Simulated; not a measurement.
# Counting the atoms in a cell of K₂Se

K₂Se in the cubic space group Fm3̄m; a = 7.606 Å. Cell and atoms were relaxed with PBE with D3(BJ) dispersion.

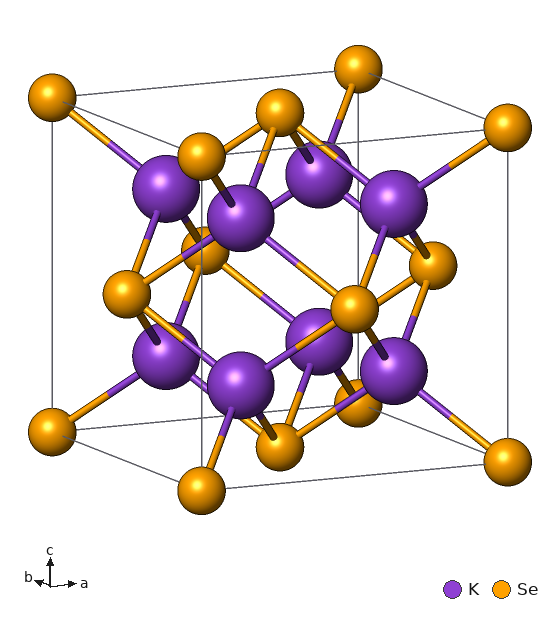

An atom on a face belongs half to this cell, one on an edge a quarter and one at a corner an eighth, since the neighbouring cells share it. That gives:

```
element        place  drawn  share of each  atoms
      K       inside      8              1      8
     Se  at a corner      8            1/8      1
     Se    on a face      6            1/2      3
```

So the cell holds 8 K and 4 Se, which is four formula units of K₂Se.

Its volume is 439.98 Å³ and the atoms in it weigh 628.67 u, so the density is 628.67 × 1.6605 / 439.98 = 2.37 g/cm³.

The run (cell relaxation, PBE+D3(BJ), K2Se, 3 atoms, k-mesh 6×6×6, cutoff 420 eV) took 2.7 s on 4 threads of Arm Neoverse V1, shared host.
